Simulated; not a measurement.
## Run report: C2H7Si2, molecular dynamics

System: C2H7Si2, multiplicity 2, SMILES C=C[SiH][SiH3].
Method: ROKS BLYP-d3bj/def2-SVP.

The geometry comes from this level: PBE0-D4/def2-TZVP. Figures and captions count atoms from 1; the log counts them from 0 in places.

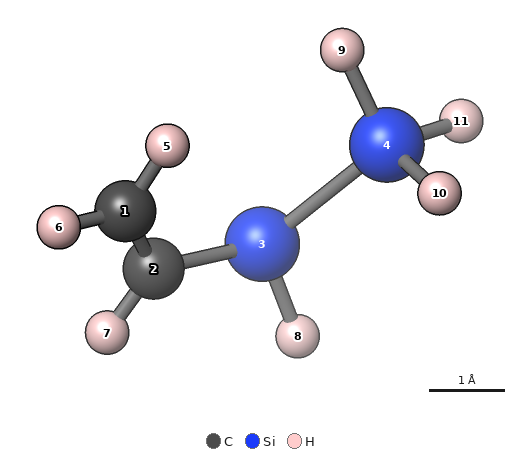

Fig. 1: The starting structure (ball-and-stick view, seen at a tilt; atoms are numbered from 1 in the order of the input). Bond lengths as drawn: C–C 1.34 Å, C–H 1.09 Å, C–Si 1.84 Å, H–Si 1.49 Å and Si–Si 2.32 Å.

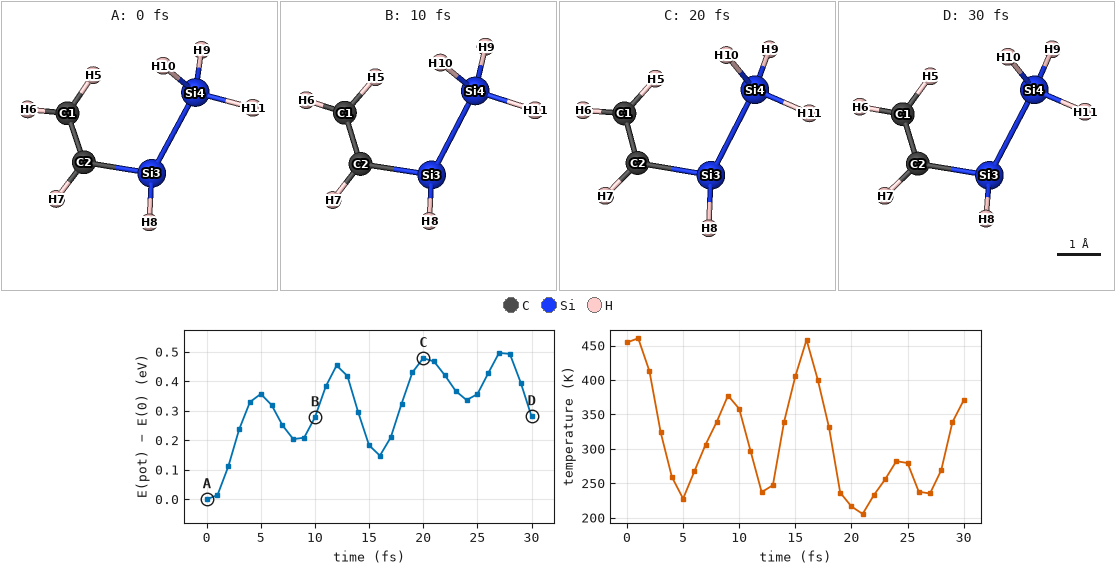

Fig. 2: Frames of the molecular dynamics (ball-and-stick, seen at a tilt) above the curves, on which the letters mark them. The trajectory kept here has 31 frames over 30 fs. The temperature starts at 455 K, ranges from 206 to 461 K and averages 297 K over the second half. The potential energy ends 0.281 eV above its first value. After an unweighted best fit of the last frame on the first, the root-mean-square displacement is 0.19 Å.

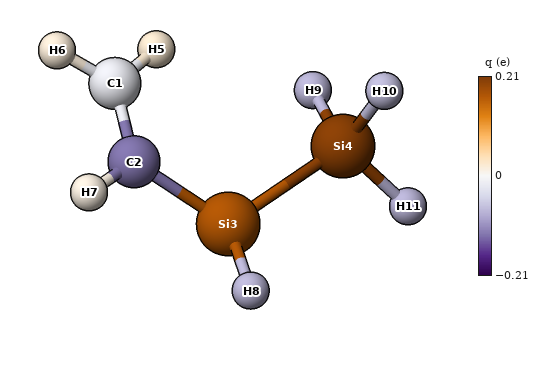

Fig. 3: Mulliken charges, as the colour of each atom (ball-and-stick view, seen at a tilt; atoms are numbered from 1 in the order of the input). By element: C −0.12 to −0.02, Si +0.17 to +0.20 and H −0.08 to +0.02 e.

The input that produced these results follows, with the program's output.

**The input**
```yaml
crystal:
  periodic: [false, false, false]
  atoms:
    - {symbol: C, position_ang: [-0.681128, 1.826032, 0.314530]}
    - {symbol: C, position_ang: [0.052280, 1.086880, 1.156856]}
    - {symbol: Si, position_ang: [0.354577, -0.718239, 0.976855]}
    - {symbol: Si, position_ang: [0.125884, -1.587596, -1.165817]}
    - {symbol: H, position_ang: [-1.128900, 1.404061, -0.580851]}
    - {symbol: H, position_ang: [-0.862375, 2.882546, 0.486663]}
    - {symbol: H, position_ang: [0.459636, 1.575639, 2.040982]}
    - {symbol: H, position_ang: [1.575445, -1.151300, 1.709861]}
    - {symbol: H, position_ang: [-1.208516, -1.213207, -1.707875]}
    - {symbol: H, position_ang: [1.164499, -1.091477, -2.112283]}
    - {symbol: H, position_ang: [0.213999, -3.070239, -1.098521]}
basis:
  gaussian: {orbitals: def2-SVP}
magnetization: {spin_polarized: false, initial_magnetization: 1}
hamiltonian: {xc: {name: BLYP}, dispersion: d3bj}
md: {timestep: 1 fs, n_steps: 30, ensemble: nvt_langevin, temperature: 500, initial_velocities: maxwell_boltzmann, friction: 0.01, seed: 956}
```

Launched with:
```bash
dft run in.yaml --threads 4 --pin off --events-out ev --progress --plain --max-ram 10444MiB
```

**Output**
```
Functional definition: BLYP
  name "BLYP"
  cite "Becke, Phys. Rev. A 38, 3098 (1988) doi:10.1103/PhysRevA.38.3098"
  cite "Lee, Yang & Parr, Phys. Rev. B 37, 785 (1988) doi:10.1103/PhysRevB.37.785"
  parameter beta = 0.0042
  parameter a = 0.04918
  parameter b = 0.132
  parameter c = 0.2533
  parameter d = 0.349
  exchange = b88_x(beta = beta)
  correlation = lyp_c(a = a, b = b, c = c, d = d)
1114 factors; their error is unknown
mean field evaluation 1: about -17917.8530 eV, gradient 6.7e1 eV
mean field evaluation 2: about -17772.2072 eV, gradient 1.7e2 eV
mean field evaluation 4: about -17932.5375 eV, gradient 1.1e1 eV
mean field evaluation 8: about -17933.1042 eV, gradient 1.5e-1 eV
mean field evaluation 16: about -17933.0142 eV, gradient 1.6e-3 eV
mean field evaluation 32: about -17899.6670 eV, gradient 3.7e1 eV
mean field -17933.01421555 eV, -659.0261169880 hartree, gradient 1.7e-5 eV, S^2 0.750000; 1 other end points of the search recorded, 0 dependent functions left out
the calculation of the forces begins
reference -17933.01457334 eV, -659.0261301364 hartree; 24, 23 occupied and 75, 76 virtual orbitals, 1114 factors
md step     0: t =     0.00 fs  T =   454.5 K  F+E_penalty+E_count = -17933.59531819 eV  E_kin = 0.646300 eV  (83 SCF iters)
these checks for a lower state are left out or cut short: starts, cluster_reference, orbital_swaps, neighbouring_geometries, increment
1114 factors; their error is unknown
mean field -17933.00110859 eV, -659.0256353161 hartree, gradient 1.3e-5 eV, S^2 0.750000; 0 other end points of the search recorded, 0 dependent functions left out
the calculation of the forces begins
reference -17933.00146840 eV, -659.0256485386 hartree; 24, 23 occupied and 75, 76 virtual orbitals, 1114 factors
md step     1: t =     1.00 fs  T =   460.6 K  F+E_penalty+E_count = -17933.58114561 eV  E_kin = 0.654911 eV  (32 SCF iters, 3 dispersion substeps)
[... from here on the SCF iterations and repeated set-up lines of each step are left out, up to the last step ...]
md step     2: t =     2.00 fs  T =   412.8 K  F+E_penalty+E_count = -17933.48383681 eV  E_kin = 0.586959 eV  (32 SCF iters, 3 dispersion substeps)
md step     3: t =     3.00 fs  T =   324.1 K  F+E_penalty+E_count = -17933.35812896 eV  E_kin = 0.460811 eV  (33 SCF iters, 3 dispersion substeps)
md step     4: t =     4.00 fs  T =   259.2 K  F+E_penalty+E_count = -17933.26526383 eV  E_kin = 0.368525 eV  (34 SCF iters, 3 dispersion substeps)
md step     5: t =     5.00 fs  T =   227.7 K  F+E_penalty+E_count = -17933.23798428 eV  E_kin = 0.323776 eV  (34 SCF iters, 3 dispersion substeps)
md step     6: t =     6.00 fs  T =   267.3 K  F+E_penalty+E_count = -17933.27559594 eV  E_kin = 0.380001 eV  (33 SCF iters, 3 dispersion substeps)
md step     7: t =     7.00 fs  T =   306.2 K  F+E_penalty+E_count = -17933.34428995 eV  E_kin = 0.435385 eV  (34 SCF iters, 3 dispersion substeps)
md step     8: t =     8.00 fs  T =   339.4 K  F+E_penalty+E_count = -17933.39125069 eV  E_kin = 0.482535 eV  (32 SCF iters, 3 dispersion substeps)
md step     9: t =     9.00 fs  T =   377.4 K  F+E_penalty+E_count = -17933.38634209 eV  E_kin = 0.536664 eV  (32 SCF iters, 3 dispersion substeps)
md step    10: t =    10.00 fs  T =   358.1 K  F+E_penalty+E_count = -17933.31736110 eV  E_kin = 0.509194 eV  (32 SCF iters, 3 dispersion substeps)
md step    11: t =    11.00 fs  T =   297.5 K  F+E_penalty+E_count = -17933.21251333 eV  E_kin = 0.423037 eV  (32 SCF iters, 3 dispersion substeps)
md step    12: t =    12.00 fs  T =   237.2 K  F+E_penalty+E_count = -17933.14117009 eV  E_kin = 0.337281 eV  (32 SCF iters, 3 dispersion substeps)
md step    13: t =    13.00 fs  T =   247.3 K  F+E_penalty+E_count = -17933.17716395 eV  E_kin = 0.351557 eV  (32 SCF iters, 3 dispersion substeps)
md step    14: t =    14.00 fs  T =   339.4 K  F+E_penalty+E_count = -17933.30071423 eV  E_kin = 0.482608 eV  (32 SCF iters, 3 dispersion substeps)
md step    15: t =    15.00 fs  T =   405.4 K  F+E_penalty+E_count = -17933.41223816 eV  E_kin = 0.576399 eV  (32 SCF iters, 3 dispersion substeps)
md step    16: t =    16.00 fs  T =   458.3 K  F+E_penalty+E_count = -17933.44723103 eV  E_kin = 0.651681 eV  (32 SCF iters, 3 dispersion substeps)
md step    17: t =    17.00 fs  T =   400.4 K  F+E_penalty+E_count = -17933.38544599 eV  E_kin = 0.569327 eV  (31 SCF iters, 3 dispersion substeps)
md step    18: t =    18.00 fs  T =   331.3 K  F+E_penalty+E_count = -17933.27128693 eV  E_kin = 0.471012 eV  (32 SCF iters, 3 dispersion substeps)
md step    19: t =    19.00 fs  T =   236.4 K  F+E_penalty+E_count = -17933.16485675 eV  E_kin = 0.336186 eV  (32 SCF iters, 3 dispersion substeps)
md step    20: t =    20.00 fs  T =   216.4 K  F+E_penalty+E_count = -17933.11658173 eV  E_kin = 0.307647 eV  (32 SCF iters, 3 dispersion substeps)
md step    21: t =    21.00 fs  T =   205.5 K  F+E_penalty+E_count = -17933.12784657 eV  E_kin = 0.292253 eV  (32 SCF iters, 3 dispersion substeps)
md step    22: t =    22.00 fs  T =   233.0 K  F+E_penalty+E_count = -17933.17470961 eV  E_kin = 0.331241 eV  (31 SCF iters, 3 dispersion substeps)
md step    23: t =    23.00 fs  T =   255.7 K  F+E_penalty+E_count = -17933.22788268 eV  E_kin = 0.363544 eV  (32 SCF iters, 3 dispersion substeps)
md step    24: t =    24.00 fs  T =   282.2 K  F+E_penalty+E_count = -17933.25863789 eV  E_kin = 0.401212 eV  (32 SCF iters, 3 dispersion substeps)
md step    25: t =    25.00 fs  T =   279.5 K  F+E_penalty+E_count = -17933.23875895 eV  E_kin = 0.397339 eV  (32 SCF iters, 3 dispersion substeps)
md step    26: t =    26.00 fs  T =   237.8 K  F+E_penalty+E_count = -17933.16776912 eV  E_kin = 0.338089 eV  (32 SCF iters, 3 dispersion substeps)
md step    27: t =    27.00 fs  T =   235.2 K  F+E_penalty+E_count = -17933.09878289 eV  E_kin = 0.334470 eV  (32 SCF iters, 3 dispersion substeps)
md step    28: t =    28.00 fs  T =   269.0 K  F+E_penalty+E_count = -17933.10208464 eV  E_kin = 0.382523 eV  (32 SCF iters, 3 dispersion substeps)
md step    29: t =    29.00 fs  T =   338.9 K  F+E_penalty+E_count = -17933.19920417 eV  E_kin = 0.481849 eV  (32 SCF iters, 3 dispersion substeps)
these checks for a lower state are left out or cut short: starts, cluster_reference, orbital_swaps, neighbouring_geometries, increment
1114 factors; their error is unknown
mean field -17932.75563406 eV, -659.0166142935 hartree, gradient 2.6e-5 eV, S^2 0.750000; 0 other end points of the search recorded, 0 dependent functions left out
the calculation of the forces begins
reference -17932.75599989 eV, -659.0166277374 hartree; 24, 23 occupied and 75, 76 virtual orbitals, 1114 factors
1114 factors; their error is unknown
mean field evaluation 288: about -17767.9455 eV, gradient 1.3e2 eV
mean field -17932.75563406 eV, -659.0166142935 hartree, gradient 3.0e-5 eV, S^2 0.750000; 2 other end points of the search recorded, 0 dependent functions left out
the calculation of the forces begins
reference -17932.75599989 eV, -659.0166277374 hartree; 24, 23 occupied and 75, 76 virtual orbitals, 1114 factors
md step    30: t =    30.00 fs  T =   370.5 K  F+E_penalty+E_count = -17933.31388245 eV  E_kin = 0.526858 eV  (74 SCF iters, 3 dispersion substeps)
Total energy: -17933.31424828 eV, -659.0371429873 hartree
Atom 0 at    -0.652946     1.928844     0.300026 Å, force     0.676584    -0.548387     0.358667 eV/Å
Atom 1 at     0.154355     1.179971     1.147370 Å, force    -1.306567     0.497648    -1.526105 eV/Å
Atom 2 at     0.273594    -0.687587     1.072395 Å, force    -1.504444     0.558977    -1.807424 eV/Å
Atom 3 at     0.115830    -1.668049    -1.200617 Å, force    -0.301355     0.287709     0.761159 eV/Å
Atom 4 at    -1.282592     1.521178    -0.518190 Å, force     0.158758    -0.309745     0.298183 eV/Å
Atom 5 at    -0.672174     3.029713     0.311926 Å, force     0.096745     0.094992     0.273384 eV/Å
Atom 6 at     0.731692     1.755413     1.870133 Å, force     0.287651     0.104332     0.485676 eV/Å
Atom 7 at     1.461556    -1.109490     1.695864 Å, force     1.691121    -0.648569     0.969731 eV/Å
Atom 8 at    -1.289234    -1.526492    -1.735841 Å, force     0.137058     0.013268     0.056924 eV/Å
Atom 9 at     1.077205    -1.337952    -2.288461 Å, force     0.193806     0.543715    -0.090090 eV/Å
Atom 10 at     0.431057    -3.095052    -1.005497 Å, force    -0.129359    -0.593940     0.219894 eV/Å
Dipole moment:    -0.008681     0.220856     0.059013 e Å
```

**Trajectory as extended XYZ (Å, eV, eV/Å), 9 of the 31 frames kept, from step=0 to step=30**
```
11
Properties=species:S:1:pos:R:3:forces:R:3 step=0 time_fs=0.0 energy=-17933.59532 temperature=454.5
C    -0.6811    1.8260    0.3145   -0.3172   0.3513  -0.3526
C     0.0523    1.0869    1.1569    0.3423  -0.4835   0.2809
Si    0.3546   -0.7182    0.9769   -0.0845  -0.2877   0.1328
Si    0.1259   -1.5876   -1.1658   -0.0081   0.0105   0.0275
H    -1.1289    1.4041   -0.5809   -0.2486  -0.2024  -0.4794
H    -0.8624    2.8825    0.4867   -0.1076   0.5732   0.0709
H     0.4596    1.5756    2.0410    0.2211   0.2291   0.4702
H     1.5754   -1.1513    1.7099    0.2159  -0.0862   0.1216
H    -1.2085   -1.2132   -1.7079   -0.2158   0.0617  -0.0919
H     1.1645   -1.0915   -2.1123    0.1839   0.0865  -0.1794
H     0.2140   -3.0702   -1.0985    0.0186  -0.2526  -0.0007
11
Properties=species:S:1:pos:R:3:forces:R:3 step=4 time_fs=4.0 energy=-17933.26526 temperature=259.2
C    -0.6693    1.8580    0.2993   -0.2368  -0.1847  -0.3982
C     0.0712    1.0995    1.1661    0.0864   1.0943   0.5801
Si    0.3308   -0.7211    0.9946    1.4255  -0.8173   0.8414
Si    0.1312   -1.6027   -1.1791    1.6192  -0.1590   0.0614
H    -1.1156    1.3351   -0.5895    0.1595   0.4792   0.3549
H    -0.8960    2.9624    0.3753    0.3024  -0.8573   0.1699
H     0.5018    1.5869    2.0957   -0.3018  -0.2821  -0.7058
H     1.7006   -1.2186    1.7875   -1.4376   0.5631  -0.8399
H    -1.1459   -1.2574   -1.7184   -1.3025   0.4271  -0.5180
H     1.2034   -0.9693   -2.1701   -0.6503  -0.7390   0.6864
H     0.1053   -3.1280   -1.0321    0.3359   0.4756  -0.2321
11
Properties=species:S:1:pos:R:3:forces:R:3 step=8 time_fs=8.0 energy=-17933.39125 temperature=339.4
C    -0.6658    1.8887    0.2828    0.6169  -2.0401   0.2609
C     0.0874    1.1290    1.1774   -0.6493   0.9827  -0.6706
Si    0.3212   -0.7297    1.0174    0.6098  -0.0599   0.1482
Si    0.1397   -1.6210   -1.1919   -0.8881  -0.0598   0.2962
H    -1.1101    1.3350   -0.5761    0.0627   0.2605   0.1356
H    -0.8997    2.9526    0.2776    0.1847   0.4398   0.4671
H     0.5320    1.6116    2.0774   -0.1142  -0.0043  -0.2343
H     1.6203   -1.2121    1.7528   -0.7191   0.3201  -0.3837
H    -1.2469   -1.2798   -1.7652    0.4872  -0.0046   0.2131
H     1.1509   -0.9885   -2.1363   -0.0426  -0.4881   0.1198
H     0.0674   -3.1543   -0.9939    0.4520   0.6536  -0.3524
11
Properties=species:S:1:pos:R:3:forces:R:3 step=11 time_fs=11.0 energy=-17933.21251 temperature=297.5
C    -0.6573    1.8958    0.2773    0.3567  -0.7800   0.4026
C     0.0939    1.1601    1.1820   -1.1153  -0.2921  -1.8802
Si    0.3179   -0.7333    1.0335   -1.7399   1.2156  -1.3692
Si    0.1413   -1.6303   -1.1990   -2.7324  -0.0825   1.3828
H    -1.1509    1.3777   -0.5597    0.0182  -0.2081  -0.1000
H    -0.8807    2.9828    0.2354    0.4085  -0.1441   0.5846
H     0.5570    1.6383    2.0213    0.4739   0.6499   0.9131
H     1.4794   -1.1714    1.7006    1.6057  -0.5602   0.9684
H    -1.3071   -1.3008   -1.7846    1.1213  -0.1371   0.4649
H     1.0813   -1.0917   -2.1156    1.2310   0.3222  -1.0720
H     0.0884   -3.1167   -0.9670    0.3723   0.0164  -0.2950
11
Properties=species:S:1:pos:R:3:forces:R:3 step=15 time_fs=15.0 energy=-17933.41224 temperature=405.4
C    -0.6436    1.8914    0.2811   -0.9549   0.8467  -0.7490
C     0.0901    1.1932    1.1735    0.7737  -0.7165   0.4739
Si    0.3074   -0.7303    1.0475   -1.0994   1.1967  -1.1096
Si    0.1308   -1.6378   -1.2042   -0.5844   0.8299   0.6308
H    -1.2186    1.4138   -0.5582    0.4494  -0.0408   0.4663
H    -0.8235    3.0092    0.2819    0.4130  -0.7579   0.3248
H     0.6340    1.7251    2.0153   -0.5124  -0.3362  -0.6310
H     1.4876   -1.1841    1.7487    0.9319  -0.2964   0.5481
H    -1.2510   -1.3709   -1.7654    0.1843   0.0790   0.1073
H     1.1187   -1.1841   -2.2321    0.1826  -0.0071   0.0165
H     0.1833   -3.0749   -0.9499    0.2163  -0.7975  -0.0781
11
Properties=species:S:1:pos:R:3:forces:R:3 step=19 time_fs=19.0 energy=-17933.16486 temperature=236.4
C    -0.6380    1.8911    0.2803   -0.7497  -0.1718  -0.5193
C     0.0954    1.2162    1.1657    0.9115  -1.9125   0.2645
Si    0.2928   -0.7208    1.0569    1.0648   0.3729   0.2000
Si    0.1151   -1.6447   -1.2028    2.5024  -0.2425   0.2147
H    -1.2251    1.3859   -0.5122    0.1244   0.1833   0.0434
H    -0.7240    2.9623    0.3831   -0.1845   0.8431  -0.2213
H     0.6445    1.7752    1.9348    0.0455   0.0034   0.2686
H     1.6279   -1.2455    1.8528   -1.2481   0.5589  -0.8070
H    -1.1841   -1.4514   -1.7519   -1.4013   0.2929  -0.5349
H     1.2038   -1.2698   -2.3582   -0.9599  -0.1275   1.1755
H     0.3230   -3.1286   -0.9519   -0.1049   0.1999  -0.0843
11
Properties=species:S:1:pos:R:3:forces:R:3 step=22 time_fs=22.0 energy=-17933.17471 temperature=233.0
C    -0.6406    1.8959    0.2746    0.0502   0.4781   0.6204
C     0.1054    1.2185    1.1597    0.4140  -1.9854  -0.3332
Si    0.2863   -0.7115    1.0657    1.1333   0.2825   0.1316
Si    0.1126   -1.6490   -1.2021    1.0795  -0.6753  -0.0501
H    -1.2299    1.3788   -0.4816   -0.2803   0.1945  -0.4504
H    -0.6524    2.9816    0.4494   -0.4492   0.1934  -0.6738
H     0.6534    1.7936    1.8968    0.3442   0.1700   0.6470
H     1.6314   -1.2228    1.8494   -1.2496   0.5109  -0.7922
H    -1.2617   -1.4715   -1.7848    0.0236   0.0261   0.0799
H     1.1727   -1.3561   -2.3401   -0.6727   0.2392   0.8310
H     0.4113   -3.1519   -0.9719   -0.3930   0.5659  -0.0102
11
Properties=species:S:1:pos:R:3:forces:R:3 step=26 time_fs=26.0 energy=-17933.16777 temperature=237.8
C    -0.6478    1.9112    0.2788    0.6562   0.0846   0.9744
C     0.1277    1.2027    1.1536    0.2748  -0.1923  -0.0367
Si    0.2810   -0.7044    1.0743   -0.8287   0.8566  -1.2736
Si    0.1162   -1.6582   -1.2055   -1.8909  -0.7735   1.4183
H    -1.2548    1.4226   -0.5025   -0.0046   0.2719  -0.0006
H    -0.6213    3.0096    0.4344   -0.4378  -0.1560  -0.5819
H     0.7152    1.8098    1.9183   -0.5260  -0.7124  -0.5312
H     1.4933   -1.1418    1.7360    0.8874  -0.3520   0.4927
H    -1.3526   -1.5051   -1.8098    1.1396  -0.0986   0.5367
H     1.0549   -1.4268   -2.2431    1.1487   0.9335  -1.1645
H     0.4441   -3.1308   -0.9911   -0.4187   0.1381   0.1664
11
Properties=species:S:1:pos:R:3:forces:R:3 step=30 time_fs=30.0 energy=-17933.31388 temperature=370.5
C    -0.6529    1.9288    0.3000    0.6766  -0.5484   0.3587
C     0.1544    1.1800    1.1474   -1.3066   0.4976  -1.5261
Si    0.2736   -0.6876    1.0724   -1.5044   0.5590  -1.8074
Si    0.1158   -1.6680   -1.2006   -0.3014   0.2877   0.7612
H    -1.2826    1.5212   -0.5182    0.1588  -0.3097   0.2982
H    -0.6722    3.0297    0.3119    0.0967   0.0950   0.2734
H     0.7317    1.7554    1.8701    0.2877   0.1043   0.4857
H     1.4616   -1.1095    1.6959    1.6911  -0.6486   0.9697
H    -1.2892   -1.5265   -1.7358    0.1371   0.0133   0.0569
H     1.0772   -1.3380   -2.2885    0.1938   0.5437  -0.0901
H     0.4311   -3.0951   -1.0055   -0.1294  -0.5939   0.2199
```

**Results in brief**

```json
{"quantity": "outcome", "value": "finished"}
{"quantity": "mean temperature over the second half", "value": "297 K"}
{"quantity": "trajectory", "value": "30 steps, 30 fs"}
{"quantity": "ensemble", "value": "nvt_langevin"}
{"quantity": "temperature in the input", "value": "500 K"}
{"quantity": "time step", "value": "1 fs"}
{"quantity": "potential energy (last step)", "value": "−17933.3142 eV"}
{"quantity": "mean-field energy (last step)", "value": "−17932.7560 eV"}
{"quantity": "dispersion energy (last step)", "value": "−0.5582 eV"}
{"quantity": "⟨S²⟩ (last step)", "value": "0.750"}
{"quantity": "SCF solution under orbital rotations (last step)", "value": "stable"}
{"quantity": "largest force (length of the vector) (last step)", "value": "2.417 eV/Å"}
{"quantity": "dipole moment (last step)", "value": "1.10 D"}
{"quantity": "hardware", "value": "4 threads of Intel Xeon, 54 GiB of memory available, shared host"}
{"quantity": "wall time", "value": "23 s (CPU time 85 s)"}
{"quantity": "peak memory", "value": "0.21 GiB"}
```

**Remarks**

So short a trajectory is not equilibrated. The logged temperature at the start can lie below the typed one, since it is counted over all degrees of freedom. The temperature stays far from the 500 K of the thermostat over the second half: the run isn't equilibrated.
